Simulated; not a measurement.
**CH₄F₂N₂Si: reading failed and doubtful runs**

Aim: try 3 inputs for CH₄F₂N₂Si as typed, read how each ends, and find what has to change.

The runs use an electronic-structure code, Gaussian basis; the settings change from run to run.

### 1 The relaxed structure

The structure was relaxed beforehand with PBE0-D4 in a triple-zeta def2 set.

SMILES `N[SiH](F)/N=C/F`, 10 atoms, charge 0, spin multiplicity 1.

Atoms are counted from 1 here; the program's logs count them from 0.

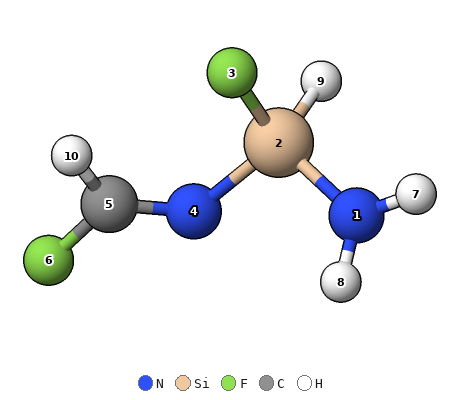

The geometry (nitrogen blue, silicon light orange, fluorine green, carbon grey, hydrogen white); atoms are numbered from 1 in the order of the file.

### 2 Try 1

The input, in.yaml:

```yaml
crystal:
  periodic: [false, false, false]
  atoms:
    - {symbol: N, position_ang: [-0.177933, -1.828338, -0.493695]}
    - {symbol: Si, position_ang: [0.565910, -0.315334, -0.526660]}
    - {symbol: F, position_ang: [1.788320, -0.197809, 0.508966]}
    - {symbol: N, position_ang: [-0.645996, 0.837390, -0.117767]}
    - {symbol: C, position_ang: [-0.556843, 1.689652, 0.772029]}
    - {symbol: F, position_ang: [-1.548805, 2.551791, 1.005476]}
    - {symbol: H, position_ang: [0.281976, -2.681273, -0.759127]}
    - {symbol: H, position_ang: [-1.048885, -1.982148, -0.016265]}
    - {symbol: H, position_ang: [1.162350, -0.008520, -1.839257]}
    - {symbol: H, position_ang: [0.263005, 1.883490, 1.469298]}
basis:
  gaussian: {orbitals: aug-pcseg-2, fitting: {mean_field: def2-universal-jkfit}}
total_charge: 1
magnetization: {spin_polarized: true, initial_magnetization: 1}
hamiltonian: {xc: {name: HF}}
correlation: {method: mp2, frozen_orbitals: {N: 0}}
```

The run is started by

```sh
> dft run in.yaml --threads 4 --pin off --events-out ev --progress --plain --max-ram 10444MiB
```

What it wrote:

```text
Functional definition: HF
  name "HF"
  cite "Fock, Z. Phys. 61, 126 (1930) doi:10.1007/BF01340294"
  parent pbe
  exchange = exact_x
  correlation = 0
Error: "frozen_orbitals" has no count for Si
```

Run time: 0.05 s. Hardware: 4 threads of Intel Xeon 6975P-C, shared host.

**Diagnosis.** The program refused the input. Frozen orbitals are typed for one element alone, and the program wants a count for each. It also asks for charge 1 and multiplicity 2, another species or state than the molecule above. To mend it, leave frozen_orbitals out, or give every element a count that its core really has, and set charge and spin to those of the species named.

### 3 Try 2

The input, in.yaml:

```yaml
crystal:
  periodic: [false, false, false]
  atoms:
    - {symbol: N, position_ang: [-0.177933, -1.828338, -0.493695]}
    - {symbol: Si, position_ang: [0.565910, -0.315334, -0.526660]}
    - {symbol: F, position_ang: [1.788320, -0.197809, 0.508966]}
    - {symbol: N, position_ang: [-0.645996, 0.837390, -0.117767]}
    - {symbol: C, position_ang: [-0.556843, 1.689652, 0.772029]}
    - {symbol: F, position_ang: [-1.548805, 2.551791, 1.005476]}
    - {symbol: H, position_ang: [0.281976, -2.681273, -0.759127]}
    - {symbol: H, position_ang: [-1.048885, -1.982148, -0.016265]}
    - {symbol: H, position_ang: [1.162350, -0.008520, -1.839257]}
    - {symbol: H, position_ang: [0.263005, 1.883490, 1.469298]}
basis:
  gaussian: {orbitals: "6-31++G**", fitting: {mean_field: def2-universal-jkfit}}
hamiltonian: {xc: {name: wB97M-V}, dispersion: rvv10}
output: {forces: true}
```

The command is unchanged.

What it wrote:

```text
Error: invalid value for `hamiltonian.dispersion`: this functional's text states its nonlocal part
```

It took 0.05 s on 4 threads of Intel Xeon 6975P-C, shared host.

**Diagnosis.** The program refused the input. The dispersion term doesn't go with the functional. To mend it, leave the dispersion key out, since this functional holds its own nonlocal correlation.

### 4 Try 3

The input, in.yaml:

```yaml
crystal:
  periodic: [false, false, false]
  atoms:
    - {symbol: N, position_ang: [-0.027358, -1.719620, -0.436661]}
    - {symbol: Si, position_ang: [0.621461, -0.373333, -0.499964]}
    - {symbol: F, position_ang: [1.879805, -0.081355, 0.364486]}
    - {symbol: N, position_ang: [-0.523573, 0.749010, -0.155935]}
    - {symbol: C, position_ang: [-0.446413, 1.754408, 0.746555]}
    - {symbol: F, position_ang: [-1.641917, 2.544056, 1.057562]}
    - {symbol: H, position_ang: [0.242175, -2.710836, -0.734986]}
    - {symbol: H, position_ang: [-0.915071, -2.102118, -0.033124]}
    - {symbol: H, position_ang: [1.183042, -0.095209, -1.825015]}
    - {symbol: H, position_ang: [0.212764, 1.852597, 1.470911]}
basis:
  gaussian: {orbitals: aug-cc-pVTZ}
total_charge: 4
magnetization: {spin_polarized: true, initial_magnetization: 0}
hamiltonian: {xc: {name: PBEsol}}
output: {forces: true}
```

Launched as before.

What it wrote:

```text
Functional definition: PBEsol
  name "PBEsol"
  cite "Perdew et al., Phys. Rev. Lett. 100, 136406 (2008) doi:10.1103/PhysRevLett.100.136406"
  cite "Perdew, Burke & Ernzerhof, Phys. Rev. Lett. 77, 3865 (1996) doi:10.1103/PhysRevLett.77.3865"
  parent pbesol
  exchange = pbesol_x
  correlation = pbesol_c
1609 factors; their error is unknown
mean field evaluation 1: about -17190.0778 eV, gradient 1.3e2 eV
mean field evaluation 2: about -16400.6233 eV, gradient 3.3e2 eV
mean field evaluation 4: about -17090.2411 eV, gradient 1.4e2 eV
mean field evaluation 8: about -17257.5117 eV, gradient 5.1e0 eV
mean field evaluation 16: about -17258.0433 eV, gradient 1.7e-5 eV
mean field evaluation 32: about -17258.7986 eV, gradient 2.8e-1 eV
mean field evaluation 64: about -17172.4144 eV, gradient 1.4e2 eV
mean field evaluation 96: about -17249.9989 eV, gradient 3.6e1 eV
mean field evaluation 128: about -17256.8843 eV, gradient 6.0e0 eV
mean field evaluation 160: about -17258.6212 eV, gradient 2.7e0 eV
mean field evaluation 192: about -17258.7629 eV, gradient 4.8e-2 eV
mean field -17258.93447784 eV, -634.2541435348 hartree, gradient 1.5e-6 eV, S^2 1.804649; 11 other end points of the search recorded, 0 dependent functions left out
the calculation of the forces begins
reference -17258.93452546 eV, -634.2541452847 hartree; 26, 26 occupied and 346, 346 virtual orbitals, 1609 factors
Total energy: -17258.93452546 eV, -634.2541452847 hartree
Atom 0 at    -0.027358    -1.719620    -0.436661 Å, force    -5.115949   -12.440439     0.206968 eV/Å
Atom 1 at     0.621461    -0.373333    -0.499964 Å, force     6.235415     5.185569     1.105521 eV/Å
Atom 2 at     1.879805    -0.081355     0.364486 Å, force     1.241559     0.220063     0.412251 eV/Å
Atom 3 at    -0.523573     0.749010    -0.155935 Å, force    -2.579444     6.249764     2.740667 eV/Å
Atom 4 at    -0.446413     1.754408     0.746555 Å, force    -9.723147     1.125577    -3.954304 eV/Å
Atom 5 at    -1.641917     2.544056     1.057562 Å, force     3.339675    -2.126404    -1.320767 eV/Å
Atom 6 at     0.242175    -2.710836    -0.734986 Å, force     1.243946    -0.701368    -0.824415 eV/Å
Atom 7 at    -0.915071    -2.102118    -0.033124 Å, force    -1.658675     0.201351     0.985179 eV/Å
Atom 8 at     1.183042    -0.095209    -1.825015 Å, force     2.060739     1.183747    -4.203367 eV/Å
Atom 9 at     0.212764     1.852597     1.470911 Å, force     4.955881     1.102140     4.852266 eV/Å
Dipole moment:    -0.358669    -0.981281    -0.651837 e Å
```

It took 55 s on 4 threads of Intel Xeon 6975P-C, shared host; peak memory 2.1 GiB.

What is wrong: It ended without an error, which proves nothing about the input. The charge is far from anything that the molecule holds. Its coordinates are also moved off the relaxed structure (shortest distance 0.98 Å, against 1.00 Å), and have to be restored too. It asks for charge +4; the species has 0. Its energy belongs to another ion. Cure: type the charge that the molecule really has.

### 5 Summary

```tsv
try	level	ended	cause	time
1	MP2/aug-pcseg-2	refused	frozen orbitals are typed for one element alone, and the program wants a count for each	0.05 s
2	wB97M-V/6-31++G**	refused	the dispersion term doesn't go with the functional	0.05 s
3	PBEsol/aug-cc-pVTZ	converged	the charge is far from anything that the molecule holds	55 s
```

**Reading.** 2 refused, 1 converged. A refusal costs next to no computing time. The dangerous case is the input that converges on a wrong geometry, charge, spin, basis or grid: often only a look at the input shows it.
